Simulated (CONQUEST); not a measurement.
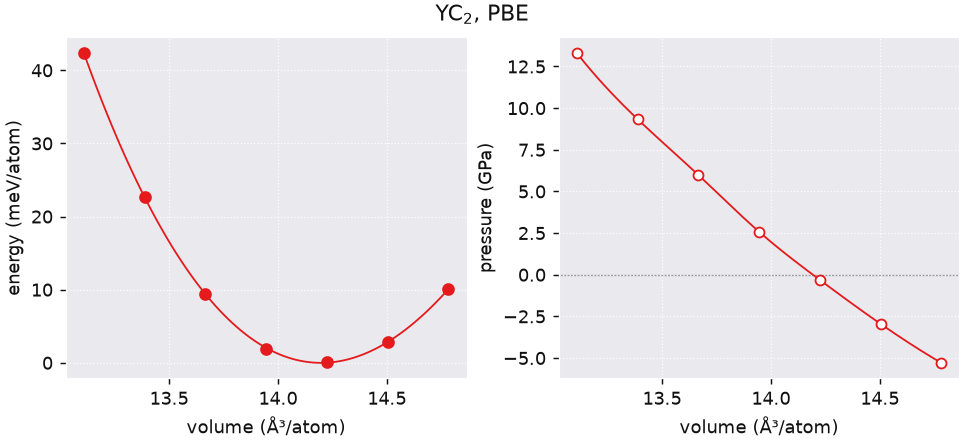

Plotted: energy and pressure against volume for YC₂, space group I4/mmm (No. 139).

Cell as given: a = 3.677 Å, b = 3.677 Å, c = 6.188 Å, α = 90.00°, β = 90.00°, γ = 90.00°; 6 atoms.

Calculation (CONQUEST 1.3): DFT in numerical atomic orbitals with pseudopotentials, no spin polarisation; energies at scaled volumes of the given cell, shape and fractions fixed, counted from the fit's minimum, third-order Birch-Murnaghan fit. Level: PBE.

k mesh 7×7×5; occupations Fermi–Dirac; smearing width 0.05 eV; potentials PseudoDojo NC PBE; program settings basis DZP, grid points 36,36,60.

**Give the fitted equation-of-state parameters.**

A third-order Birch–Murnaghan fit gives V0 = 14.20 Å³/atom, B0 = 143 GPa and B′ = 3.9.

**Read off the course of the pressure.**

It falls from 13.31 GPa at volume 13.11 Å³/atom to −5.29 GPa at 14.78 Å³/atom, and changes sign near 14.19 Å³/atom.

Limits of the calculation: shape and atomic fractions are frozen while scaling, which makes layered, chain and framework solids too stiff.

Time and hardware: the PBE equation of state behind this took 11 min of wall time on one thread of Intel Xeon 6985P-C (Granite Rapids). The host was shared with other jobs.
